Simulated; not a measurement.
TiSn$_{15}$O$_{16}$ (charge −1): geometry relaxation (part 1 of 4)

The run: geometry relaxation of TiSn$_{15}$O$_{16}$ (defect cell, 32 atoms in the cell, total charge −1). Method and program: DFT PBE, scalar-relativistic, plane waves, PAW, spin-polarised.

The structure derives from a Materials Project entry. It belongs to a series of runs on one base structure; here: Ti on a Sn site (c), charge -1, atoms relaxed at the host's cell.

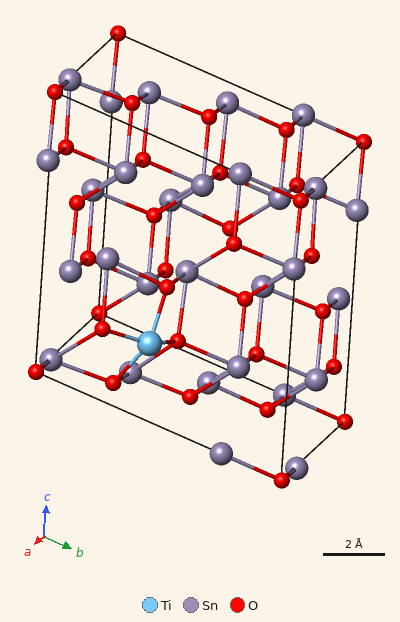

*The starting structure (ball-and-stick view of the cell of the calculation, seen slightly off an axis). An atom can appear more than once, as a periodic image.*

Input file
```yaml
crystal:
  lattice:
    - [7.7365256449, 0.0, 5.0662400534]
    - [-7.7365256449, 0.0, 5.0662400534]
    - [0.0, -7.7365256449, -5.0662400534]
  atoms:
    - { symbol: Ti, position: [0.9263612763, 0.4263612763, 0.25], spin: 2.0 }
    - { symbol: Sn, position: [0.2420146784, 0.7420146784, 0.7478213932] }
    - { symbol: Sn, position: [0.2420146784, 0.2441932852, 0.25] }
    - { symbol: Sn, position: [0.7441932852, 0.7420146784, 0.25] }
    - { symbol: Sn, position: [0.9925606068, 0.9925606068, 0.75] }
    - { symbol: Sn, position: [0.4925606068, 0.4925606068, 0.75] }
    - { symbol: Sn, position: [0.4942243929, 0.9942243929, 0.25] }
    - { symbol: Sn, position: [0.7441932852, 0.2441932852, 0.7521786068] }
    - { symbol: Sn, position: [0.506071095, 0.7605798633, 0.4954912317] }
    - { symbol: Sn, position: [0.7597600771, 0.0026774991, 0.9929174221] }
    - { symbol: Sn, position: [0.7597600771, 0.516842655, 0.5070825779] }
    - { symbol: Sn, position: [0.2605798633, 0.006071095, 0.4954912317] }
    - { symbol: Sn, position: [0.5026774991, 0.2597600771, 0.9929174221] }
    - { symbol: Sn, position: [0.0150886316, 0.7605798633, 1.0045087683] }
    - { symbol: Sn, position: [0.016842655, 0.2597600771, 0.5070825779] }
    - { symbol: Sn, position: [0.2605798633, 0.5150886316, 1.0045087683] }
    - { symbol: O, position: [-0.0026132879, 0.2535689327, 0.25] }
    - { symbol: O, position: [0.2519458163, 0.502771616, 0.7489113544] }
    - { symbol: O, position: [0.2535796074, 1.0041113062, 0.25] }
    - { symbol: O, position: [0.7535689327, 0.4973867121, 0.25] }
    - { symbol: O, position: [0.002771616, 0.7519458163, 0.7489113544] }
    - { symbol: O, position: [0.5038602617, 0.2530344619, 0.7510886456] }
    - { symbol: O, position: [0.5041113062, 0.7535796074, 0.25] }
    - { symbol: O, position: [0.7530344619, 0.0038602617, 0.7510886456] }
    - { symbol: O, position: [0.2519458163, 0.2530344619, 0.4991742002] }
    - { symbol: O, position: [0.5038602617, 0.502771616, 1.0008257998] }
    - { symbol: O, position: [0.5041113062, 0.0041113062, 0.5005316988] }
    - { symbol: O, position: [-0.0026132879, 0.4973867121, 0.4938177794] }
    - { symbol: O, position: [0.2535796074, 0.7535796074, 0.9994683012] }
    - { symbol: O, position: [0.7535689327, 0.2535689327, 1.0061822206] }
    - { symbol: O, position: [0.7530344619, 0.7519458163, 0.4991742002] }
    - { symbol: O, position: [0.002771616, 0.0038602617, 1.0008257998] }
  host:
    lattice:
      - [3.8682628224, 0.0, 0.0]
      - [0.0, 3.8682628224, 0.0]
      - [0.0, 0.0, 5.0662400534]
    atoms:
      - { symbol: Sn, position: [0.0, 0.5, 0.2287756892] }
      - { symbol: Sn, position: [0.5, 0.0, 0.7712243108] }
      - { symbol: O, position: [0.5, 0.5, 0.0] }
      - { symbol: O, position: [0.0, 0.0, 0.0] }
total_charge: -1
basis:
  ecutwfc: 420
  xc_grid: 2
kpoints:
  mp_grid: { grid: [3, 3, 3], shift: [0.0, 0.0, 0.0] }
hamiltonian:
  xc: pbe
scf:
  occupations: { method: gaussian, width: 0.02 }
output:
  forces: true
  stress: false
  eigenvalues: true
  populations: true
  charged_corrections:
    defect_position: [0.98938784, 0.48938784, 0.25]
    epsilon: [[22.126, 0.0, 0.0], [0.0, 22.126, 0.0], [0.0, 0.0, 11.7743]]
  write_density: true
  write_potential: true
  elf: true
  volumetric_format: npy
magnetization:
  spin_polarized: true
relax:
  adjacent_minimum: "off"
  f_tol: 0.025
  max_steps: 45
```

Command:
```bash
dft run input.yaml --threads 4 --pin off --max-ram 10240MiB --backend cpu --events-out ev --progress --plain --runs-dir out
```

The program's output
```
Engine: dft, x86_64-unknown-linux-gnu
Pseudopotentials: kind: paw
Pseudopotential: Ti, paw, valence charge 12, recommended cutoff 420 eV (normal), Ti.paw
Pseudopotential: Sn, paw, valence charge 14, recommended cutoff 420 eV (normal), Sn.paw
Pseudopotential: O, paw, valence charge 6, recommended cutoff 420 eV (normal), O.paw
Functional definition: PBE
  parameter kappa = 0.804
  parameter beta = 0.06672455060314922
  exchange = pbe_x(kappa = kappa, mu = beta*pi^2/3)
  correlation = pbe_c(beta = beta)
Crystal: 32 atoms, lattice volume = 606.468 Å³
Basis set: ecut = 420 eV, 11877 PW (Γ), exchange–correlation on 128×128×128 points (8 copies of the dense FFT grid, shifted against one another)
Bands: 193, of which v1, the nominal top of the filled ones, is band 160 counted from 1 (159 counted from 0)
Symmetry: 8 space group operations
Space group: I4mm (ITA 107), of the structure as read, at distance tolerance 8.5e-5 Å
Magnetic group: BNS 107.227 (UNI 887), of the structure as read, at distance tolerance 8.5e-5 Å
k-points: 6 of 27 (time reversal used)
Non-local potential: Ti, projectors of the file, l = 0: 3, l = 1: 2, l = 2: 3, l = 3: 1
Non-local potential: Sn, projectors of the file, l = 0: 2, l = 1: 2, l = 2: 2, l = 3: 2
Non-local potential: O, projectors of the file, l = 0: 2, l = 1: 2, l = 2: 1
PAW form: soft (Blöchl's): semilocal exchange-correlation on the pseudo side does not see the compensation charge
PAW one-centre angular grid: Ti, 590 points (default); XC on 64 Gauss nodes
PAW one-centre angular grid: Sn, 590 points (default); XC on 64 Gauss nodes
PAW one-centre angular grid: O, 110 points (default); XC on 64 Gauss nodes
Initial density: superposition of atomic densities (chi_scale 0.1, normalization cell, long waves kept (reshape's long-wave potential 0.13 eV rms))
Starting moments: Σ|m| = 2 μB on 1 of 32 sites
Initial wavefunctions: pseudopotential atomic-orbital guess
Functional: x = pbe(κ = 0.804, μ = 0.2195149727645171), c = pbe(β = 0.06672455060314922)
SCF iter   1: F=—  HF=-101938.017975 eV  |F-HF|=—  |Δ(HF+E_count)|=         —  Δρ=2.68e-2 (↑2.43e-2 ↓2.68e-2)  dr2=2.35e1  dr2_m=1.75e-1  M=1.350 μB ∫|m|=1.790 μB  β_m=0.30  ethr=3.10e-3  ⟨swp⟩=5.9  Hψ=8498  notcnv=0  defer=19
Mixer restart at iter 1: flushing history
preconditioner: auto → Kerker (q_TF=auto, 2.451 Å⁻¹)  [metal: Δε(μ)=0.022 eV  Ē_g=17.535 eV  σ=0.020 eV  W_gap=0.45  n_scr=158 (ndim 8)  ℏωp=26.6 eV  f_vac=0.002  D(μ)=17.81/eV (n_scr^D=138)]
spin=Collinear: Kerker preconditioning applied to the charge; magnetization (m = ρ↑ − ρ↓) channel mixes plain (no charge-response kernel on spin).
SCF iter   2: F=—  HF=-101936.369245 eV  |F-HF|=—  |Δ(HF+E_count)|=    1.65e0  Δρ=1.85e-2 (↑1.63e-2 ↓1.85e-2)  dr2=1.24e1  dr2_m=1.74e-1  M=1.142 μB ∫|m|=1.652 μB  β_m=0.61  ethr=3.10e-3  ⟨swp⟩=2.0  Hψ=2764  notcnv=0  defer=315
SCF iter   3: F=—  HF=-101934.487635 eV  |F-HF|=—  |Δ(HF+E_count)|=    1.88e0  Δρ=8.18e-3 (↑8.18e-3 ↓7.12e-3)  dr2=2.30e0  dr2_m=9.02e-2  M=0.344 μB ∫|m|=1.245 μB  β_m=0.65  ethr=3.10e-3  ⟨swp⟩=3.2  Hψ=4918  notcnv=0  defer=317
SCF iter   4: F=—  HF=-101934.334820 eV  |F-HF|=—  |Δ(HF+E_count)|=   1.53e-1  Δρ=4.22e-3 (↑4.22e-3 ↓3.32e-3)  dr2=4.04e-1  dr2_m=2.90e-2  M=0.255 μB ∫|m|=0.841 μB  β_m=0.82  ethr=7.22e-4  ⟨swp⟩=3.1  Hψ=4326  notcnv=0  defer=316
SCF iter   5: F=—  HF=-101934.404117 eV  |F-HF|=—  |Δ(HF+E_count)|=   6.93e-2  Δρ=2.38e-3 (↑2.38e-3 ↓1.73e-3)  dr2=1.18e-1  dr2_m=8.49e-3  M=0.085 μB ∫|m|=0.503 μB  β_m=0.87  ethr=1.27e-4  ⟨swp⟩=2.7  Hψ=3750  notcnv=0  defer=316
preconditioner: auto → Resta (q_TF=auto, 2.451 Å⁻¹)  ε∞=3.3  [insulator: Δε(μ)=0.023 eV  Ē_g=17.394 eV  σ=0.020 eV  W_gap=0.51  n_scr=158 (ndim 8)  ℏωp=26.6 eV  f_vac=0.018  D(μ)=8.33/eV (n_scr^D=42)  ε∞_Penn≈3.3]
spin=Collinear: Resta preconditioning applied to the charge; magnetization (m = ρ↑ − ρ↓) channel mixes plain (no charge-response kernel on spin).
SCF iter   6: F=—  HF=-101934.429098 eV  |F-HF|=—  |Δ(HF+E_count)|=         —  Δρ=2.60e-3 (↑1.80e-3 ↓2.60e-3)  dr2=1.03e-1  dr2_m=5.69e-3  M=0.009 μB ∫|m|=0.196 μB  β_m=0.87  ethr=3.69e-5  ⟨swp⟩=3.3  Hψ=4516  notcnv=0  defer=318
Mixer restart at iter 6: flushing history
SCF iter   7: F=—  HF=-101934.464368 eV  |F-HF|=—  |Δ(HF+E_count)|=   3.53e-2  Δρ=3.20e-3 (↑3.20e-3 ↓2.91e-3)  dr2=2.07e-1  dr2_m=1.84e-3  M=0.000 μB ∫|m|=0.119 μB  β_m=0.53  ethr=3.24e-5  ⟨swp⟩=3.2  Hψ=4467  notcnv=0  defer=314
SCF iter   8: F=—  HF=-101934.428116 eV  |F-HF|=—  |Δ(HF+E_count)|=   3.63e-2  Δρ=8.00e-4 (↑8.00e-4 ↓5.07e-4)  dr2=3.06e-3  dr2_m=1.69e-3  M=0.001 μB ∫|m|=0.117 μB  β_m=0.82  ethr=3.24e-5  ⟨swp⟩=2.6  Hψ=4606  notcnv=0  defer=318
SCF iter   9: F=—  HF=-101934.429569 eV  |F-HF|=—  |Δ(HF+E_count)|=   1.45e-3  Δρ=5.63e-4 (↑3.07e-4 ↓5.63e-4)  dr2=4.15e-3  dr2_m=3.57e-4  M=-0.001 μB ∫|m|=0.060 μB  β_m=0.70  ethr=9.58e-7  ⟨swp⟩=2.4  Hψ=4318  notcnv=0  defer=318
SCF iter  10: F=—  HF=-101934.429542 eV  |F-HF|=—  |Δ(HF+E_count)|=   2.69e-5  Δρ=1.56e-4 (↑1.56e-4 ↓1.11e-4)  dr2=3.36e-4  dr2_m=3.51e-5  M=-0.003 μB ∫|m|=0.023 μB  β_m=0.67  ethr=9.58e-7  ⟨swp⟩=2.0  Hψ=4312  notcnv=0  defer=318
SCF iter  11: F=—  HF=-101934.429557 eV  |F-HF|=—  |Δ(HF+E_count)|=   1.56e-5  Δρ=7.03e-5 (↑7.03e-5 ↓3.28e-5)  dr2=6.87e-5  dr2_m=7.94e-6  M=-0.002 μB ∫|m|=0.012 μB  β_m=0.68  ethr=1.05e-7  ⟨swp⟩=2.0  Hψ=4196  notcnv=0  defer=318
SCF iter  12: F=—  HF=-101934.429567 eV  |F-HF|=—  |Δ(HF+E_count)|=   1.02e-5  Δρ=2.44e-5 (↑1.25e-5 ↓2.44e-5)  dr2=1.26e-5  dr2_m=4.45e-7  M=-0.001 μB ∫|m|=0.003 μB  β_m=0.75  ethr=2.15e-8  ⟨swp⟩=2.5  Hψ=4238  notcnv=0  defer=318
SCF iter  13: F=—  HF=-101934.429573 eV  |F-HF|=—  |Δ(HF+E_count)|=   5.63e-6  Δρ=1.18e-5 (↑6.21e-6 ↓1.18e-5)  dr2=2.34e-6  dr2_m=1.41e-7  M=-0.000 μB ∫|m|=0.002 μB  β_m=0.87  ethr=3.94e-9  ⟨swp⟩=2.0  Hψ=4214  notcnv=0  defer=318
SCF iter  14: F=-101934.429573 eV  HF=-101934.429574 eV  |F-HF|=1.56e-6  |Δ(HF+E_count)|=   1.17e-6  Δρ=8.06e-6 (↑8.06e-6 ↓7.30e-6)  dr2=1.78e-6  dr2_m=6.06e-9  M=-0.000 μB ∫|m|=0.001 μB  ethr=7.33e-10  ⟨swp⟩=15.2  Hψ=20457  notcnv=0
WARN: the starting moments were not kept: the SCF closed with an absolute magnetisation of 5.6e-4 μB, where they sum to 2 μB in size (1 site). That is at most 0.1 of that sum. Measured as dr2_m measures the in/out step, that magnetisation stands 3.2e-8 eV from none, at or under the dr2_threshold of 1.6e-5 eV: it is no larger than a step whose dr2_m would equal this threshold. The system may hold no moment; this SCF shows only that its start led to no more than that. To try another start: raise the starting moments (crystal.atoms[].spin, magnetization.per_species, magnetization.initial_magnetization, or on a non-collinear deck that types none of these the spinor_matrix: blocks that start its atoms; where the total moment is fixed, keep their sum and leave initial_magnetization as it is; typed ones take the place of any that the run laid by itself, positive ones on a crystal's lanthanoids without a Hubbard term where scf.initial_density.shell_occupations: [] is typed) or, if the notice of its spin-set hold's release reads "site moments contracting" or "site moments show no strong build", lengthen the hold (scf.mixing.spin_hold: { on: { confirm: 4 } }). Each may lead to a state that holds a moment. A second SCF, from the converged charge density, with the starting moments and any scf.initial_density.shell_occupations laid on it anew, would have followed, and was not run: the deck does not ask for one (magnetization.retry_lost_moments is false, the default). To let it run, set magnetization.retry_lost_moments: true and run the deck again, where that key's refused combinations let it; where memory then withholds it, that run's warning says so.
SCF 1 converged in 14 iterations: F = -101934.429573 eV  dr2 = 1.78e-6
  greatest PAW one-centre occupation: 0.999 electrons in one spin orbital (limit 2), on the Ti atom at site 0 (counted from 0), in its partial waves of l = 0
relax step   1: F+E_penalty+E_count = -101934.42957266 eV  Δ(F+E_penalty+E_count) = +0.000e0 eV  max|allowed force component| = 3.216e-1 eV/Å  Δτ_max = 0.0000 Å  (14 SCF iters, dr2 threshold 1.56e-5 eV, accepted)
Initial density: handed on by an earlier stage of this run
Starting moments: Σ|m| = 2 μB on 1 of 32 sites; this step starts from the density that it was given
Initial wavefunctions: those handed on with the density
iter 1 solved again at ethr=9.64e-6 eV; its pass at ethr=3.10e-3 eV (dr2=3.07e-2 eV) is discarded
SCF iter   1: F=—  HF=-101934.453434 eV  |F-HF|=—  |Δ(HF+E_count)|=         —  Δρ=1.42e-3 (↑1.42e-3 ↓1.41e-3)  dr2=2.98e-2  dr2_m=2.70e-5  M=-0.000 μB ∫|m|=0.001 μB  β_m=0.65  ethr=9.64e-6  ⟨swp⟩=2.0  Hψ=6824  notcnv=0  defer=320
preconditioner: auto → Resta (q_TF=auto, 2.451 Å⁻¹)  ε∞=3.4  [insulator: Δε(μ)=0.050 eV  Ē_g=17.288 eV  σ=0.020 eV  W_gap=0.86  n_scr=158 (ndim 8)  ℏωp=26.6 eV  f_vac=0.026  D(μ)=4.89/eV (n_scr^D=16)  ε∞_Penn≈3.4]
spin=Collinear: Resta preconditioning applied to the charge; magnetization (m = ρ↑ − ρ↓) channel mixes plain (no charge-response kernel on spin).
SCF iter   2: F=—  HF=-101934.447027 eV  |F-HF|=—  |Δ(HF+E_count)|=   6.41e-3  Δρ=5.66e-4 (↑5.66e-4 ↓5.65e-4)  dr2=8.52e-3  dr2_m=4.41e-6  M=-0.000 μB ∫|m|=0.001 μB  β_m=0.54  ethr=9.34e-6  ⟨swp⟩=3.0  Hψ=4264  notcnv=0  defer=320
SCF iter   3: F=—  HF=-101934.446071 eV  |F-HF|=—  |Δ(HF+E_count)|=   9.56e-4  Δρ=3.72e-4 (↑3.72e-4 ↓3.72e-4)  dr2=2.62e-3  dr2_m=1.15e-6  M=-0.000 μB ∫|m|=0.000 μB  β_m=0.59  ethr=2.67e-6  ⟨swp⟩=2.0  Hψ=3058  notcnv=0  defer=320
SCF iter   4: F=—  HF=-101934.445837 eV  |F-HF|=—  |Δ(HF+E_count)|=   2.34e-4  Δρ=8.38e-5 (↑8.38e-5 ↓8.35e-5)  dr2=2.45e-4  dr2_m=7.50e-9  M=-0.000 μB ∫|m|=0.000 μB  β_m=0.66  ethr=8.20e-7  ⟨swp⟩=2.0  Hψ=3278  notcnv=0  defer=320
SCF iter   5: F=—  HF=-101934.445887 eV  |F-HF|=—  |Δ(HF+E_count)|=   5.02e-5  Δρ=5.66e-5 (↑5.66e-5 ↓5.66e-5)  dr2=7.37e-5  dr2_m=1.03e-8  M=-0.000 μB ∫|m|=0.000 μB  β_m=0.64  ethr=7.68e-8  ⟨swp⟩=2.0  Hψ=4220  notcnv=0  defer=320
SCF iter   6: F=—  HF=-101934.445888 eV  |F-HF|=—  |Δ(HF+E_count)|=   5.25e-7  Δρ=2.41e-5 (↑2.40e-5 ↓2.41e-5)  dr2=1.55e-5  dr2_m=3.12e-9  M=-0.000 μB ∫|m|=0.000 μB  β_m=0.65  ethr=2.31e-8  ⟨swp⟩=2.0  Hψ=3284  notcnv=0  defer=320
SCF iter   7: F=—  HF=-101934.445892 eV  |F-HF|=—  |Δ(HF+E_count)|=   3.82e-6  Δρ=7.95e-6 (↑7.77e-6 ↓7.95e-6)  dr2=1.62e-6  dr2_m=3.73e-10  M=-0.000 μB ∫|m|=0.000 μB  β_m=0.81  ethr=4.86e-9  ⟨swp⟩=2.0  Hψ=3082  notcnv=0  defer=320
SCF iter   8: F=—  HF=-101934.445894 eV  |F-HF|=—  |Δ(HF+E_count)|=   2.39e-6  Δρ=7.12e-6 (↑7.06e-6 ↓7.12e-6)  dr2=1.56e-6  dr2_m=1.02e-10  M=-0.000 μB ∫|m|=0.000 μB  β_m=0.78  ethr=5.07e-10  ⟨swp⟩=2.0  Hψ=4232  notcnv=0  defer=320
SCF iter   9: F=-101934.445894 eV  HF=-101934.445895 eV  |F-HF|=7.78e-7  |Δ(HF+E_count)|=   4.05e-7  Δρ=3.92e-6 (↑3.82e-6 ↓3.92e-6)  dr2=9.51e-7  dr2_m=1.99e-11  M=-0.000 μB ∫|m|=0.000 μB  ethr=4.89e-10  ⟨swp⟩=13.8  Hψ=17916  notcnv=0
the starting moments were not kept: the SCF closed with an absolute magnetisation of 2.6e-5 μB, where they sum to 2 μB in size (1 site). That is at most 0.1 of that sum. Measured as dr2_m measures the in/out step, that magnetisation stands 1.0e-10 eV from none, at or under the dr2_threshold of 6.5e-6 eV: it is no larger than a step whose dr2_m would equal this threshold.
SCF 2 converged in 9 iterations: F = -101934.445894 eV  dr2 = 9.51e-7
relax step   2: F+E_penalty+E_count = -101934.44589385 eV  Δ(F+E_penalty+E_count) = -1.632e-2 eV  max|allowed force component| = 2.424e-1 eV/Å  Δτ_max = 0.0369 Å  (9 SCF iters, dr2 threshold 6.46e-6 eV, accepted)
SCF iter   1: F=—  HF=-101934.470829 eV  |F-HF|=—  |Δ(HF+E_count)|=         —  Δρ=6.80e-4 (↑6.80e-4 ↓6.68e-4)  dr2=7.02e-3  dr2_m=2.24e-4  M=0.000 μB ∫|m|=0.002 μB  β_m=0.65  ethr=1.90e-5  ⟨swp⟩=3.0  Hψ=4744  notcnv=0  defer=318
preconditioner: auto → Resta (q_TF=auto, 2.451 Å⁻¹)  ε∞=3.3  [insulator: Δε(μ)=0.062 eV  Ē_g=17.352 eV  σ=0.020 eV  W_gap=0.87  n_scr=158 (ndim 8)  ℏωp=26.6 eV  f_vac=0.025  D(μ)=4.37/eV (n_scr^D=12)  ε∞_Penn≈3.3]
spin=Collinear: Resta preconditioning applied to the charge; magnetization (m = ρ↑ − ρ↓) channel mixes plain (no charge-response kernel on spin).
SCF iter   2: F=—  HF=-101934.469325 eV  |F-HF|=—  |Δ(HF+E_count)|=   1.50e-3  Δρ=2.67e-4 (↑2.67e-4 ↓2.61e-4)  dr2=1.65e-3  dr2_m=3.63e-5  M=0.000 μB ∫|m|=0.001 μB  β_m=0.54  ethr=2.20e-6  ⟨swp⟩=3.0  Hψ=4960  notcnv=0  defer=318
SCF iter   3: F=—  HF=-101934.469137 eV  |F-HF|=—  |Δ(HF+E_count)|=   1.87e-4  Δρ=1.70e-4 (↑1.70e-4 ↓1.67e-4)  dr2=5.00e-4  dr2_m=9.96e-6  M=0.000 μB ∫|m|=0.001 μB  β_m=0.60  ethr=5.16e-7  ⟨swp⟩=2.0  Hψ=3037  notcnv=0  defer=318
SCF iter   4: F=—  HF=-101934.469092 eV  |F-HF|=—  |Δ(HF+E_count)|=   4.48e-5  Δρ=4.19e-5 (↑4.19e-5 ↓4.13e-5)  dr2=6.08e-5  dr2_m=2.06e-8  M=0.000 μB ∫|m|=0.000 μB  β_m=0.64  ethr=1.57e-7  ⟨swp⟩=2.0  Hψ=3316  notcnv=0  defer=318
SCF iter   5: F=—  HF=-101934.469100 eV  |F-HF|=—  |Δ(HF+E_count)|=   7.47e-6  Δρ=2.45e-5 (↑2.45e-5 ↓2.42e-5)  dr2=1.29e-5  dr2_m=7.18e-8  M=0.000 μB ∫|m|=0.000 μB  β_m=0.65  ethr=1.91e-8  ⟨swp⟩=2.0  Hψ=4220  notcnv=0  defer=318
SCF iter   6: F=—  HF=-101934.469101 eV  |F-HF|=—  |Δ(HF+E_count)|=   1.02e-6  Δρ=1.35e-5 (↑1.33e-5 ↓1.35e-5)  dr2=3.87e-6  dr2_m=2.14e-8  M=0.000 μB ∫|m|=0.000 μB  β_m=0.64  ethr=4.04e-9  ⟨swp⟩=2.0  Hψ=3284  notcnv=0  defer=318
SCF iter   7: F=—  HF=-101934.469102 eV  |F-HF|=—  |Δ(HF+E_count)|=   9.40e-7  Δρ=1.00e-5 (↑9.71e-6 ↓1.00e-5)  dr2=4.42e-6  dr2_m=1.81e-9  M=0.000 μB ∫|m|=0.000 μB  β_m=0.77  ethr=1.15e-9  ⟨swp⟩=15.8  Hψ=16903  notcnv=0
SCF iter   8: F=-101934.469100 eV  HF=-101934.469102 eV  |F-HF|=1.64e-6  |Δ(HF+E_count)|=   8.11e-8  Δρ=5.94e-6 (↑5.75e-6 ↓5.94e-6)  dr2=1.85e-6  dr2_m=1.72e-10  M=0.000 μB ∫|m|=0.000 μB  ethr=1.15e-9  ⟨swp⟩=7.5  Hψ=14199  notcnv=0
the starting moments were not kept: the SCF closed with an absolute magnetisation of 5.2e-5 μB, where they sum to 2 μB in size (1 site). That is at most 0.1 of that sum. Measured as dr2_m measures the in/out step, that magnetisation stands 4.2e-10 eV from none, at or under the dr2_threshold of 3.7e-6 eV: it is no larger than a step whose dr2_m would equal this threshold.
SCF 3 converged in 8 iterations: F = -101934.469100 eV  dr2 = 1.85e-6
relax step   3: F+E_penalty+E_count = -101934.46910018 eV  Δ(F+E_penalty+E_count) = -2.321e-2 eV  max|allowed force component| = 1.962e-2 eV/Å  Δτ_max = 0.0160 Å  (8 SCF iters, dr2 threshold 3.67e-6 eV, accepted)
iter 1 solved again at ethr=9.48e-11 eV; its pass at ethr=3.10e-3 eV (dr2=3.02e-7 eV) is discarded
SCF iter   1: F=—  HF=-101934.469102 eV  |F-HF|=—  |Δ(HF+E_count)|=         —  Δρ=3.21e-6 (↑3.16e-6 ↓3.21e-6)  dr2=3.02e-7  dr2_m=2.51e-10  M=0.000 μB ∫|m|=0.000 μB  β_m=0.65  ethr=9.48e-11  ⟨swp⟩=1.0  Hψ=5424  notcnv=0
preconditioner: auto → Resta (q_TF=auto, 2.451 Å⁻¹)  ε∞=3.4  [insulator: Δε(μ)=0.063 eV  Ē_g=17.343 eV  σ=0.020 eV  W_gap=0.87  n_scr=158 (ndim 8)  ℏωp=26.6 eV  f_vac=0.026  D(μ)=4.36/eV (n_scr^D=12)  ε∞_Penn≈3.4]
spin=Collinear: Resta preconditioning applied to the charge; magnetization (m = ρ↑ − ρ↓) channel mixes plain (no charge-response kernel on spin).
SCF iter   2: F=—  HF=-101934.469102 eV  |F-HF|=—  |Δ(HF+E_count)|=   6.24e-8  Δρ=3.02e-6 (↑2.98e-6 ↓3.02e-6)  dr2=2.26e-7  dr2_m=9.97e-11  M=0.000 μB ∫|m|=0.000 μB  β_m=0.35  ethr=9.47e-11  ⟨swp⟩=2.0  Hψ=3284  notcnv=0
SCF iter   3: F=—  HF=-101934.469102 eV  |F-HF|=—  |Δ(HF+E_count)|=   3.90e-8  Δρ=8.11e-7 (↑7.06e-7 ↓8.11e-7)  dr2=2.59e-8  dr2_m=1.01e-10  M=0.000 μB ∫|m|=0.000 μB  β_m=0.68  ethr=7.09e-11  ⟨swp⟩=2.0  Hψ=2972  notcnv=0
SCF iter   4: F=-101934.469102 eV  HF=-101934.469102 eV  |F-HF|=1.52e-8  |Δ(HF+E_count)|=   3.45e-8  Δρ=7.20e-7 (↑7.20e-7 ↓6.79e-7)  dr2=1.74e-8  dr2_m=4.96e-12  M=0.000 μB ∫|m|=0.000 μB  ethr=8.12e-12  ⟨swp⟩=6.9  Hψ=13555  notcnv=0
the starting moments were not kept: the SCF closed with an absolute magnetisation of 1.2e-5 μB, where they sum to 2 μB in size (1 site). That is at most 0.1 of that sum. Measured as dr2_m measures the in/out step, that magnetisation stands 2.3e-11 eV from none, at or under the dr2_threshold of 1.0e-7 eV: it is no larger than a step whose dr2_m would equal this threshold.
SCF 4 converged in 4 iterations: F = -101934.469102 eV  dr2 = 1.74e-8
relax step   4: F+E_penalty+E_count = -101934.46910170 eV  Δ(F+E_penalty+E_count) = -1.520e-6 eV  max|allowed force component| = 1.957e-2 eV/Å  Δτ_max = 0.0000 Å  (4 SCF iters, accepted)
```

Cost: the PBE relaxation behind this (32 atoms in its input) took 2.4 min of wall time on 4 threads of Intel Xeon 6975P-C (Granite Rapids), with a peak memory of 3 GiB. The machine was shared, and the program was a development build.
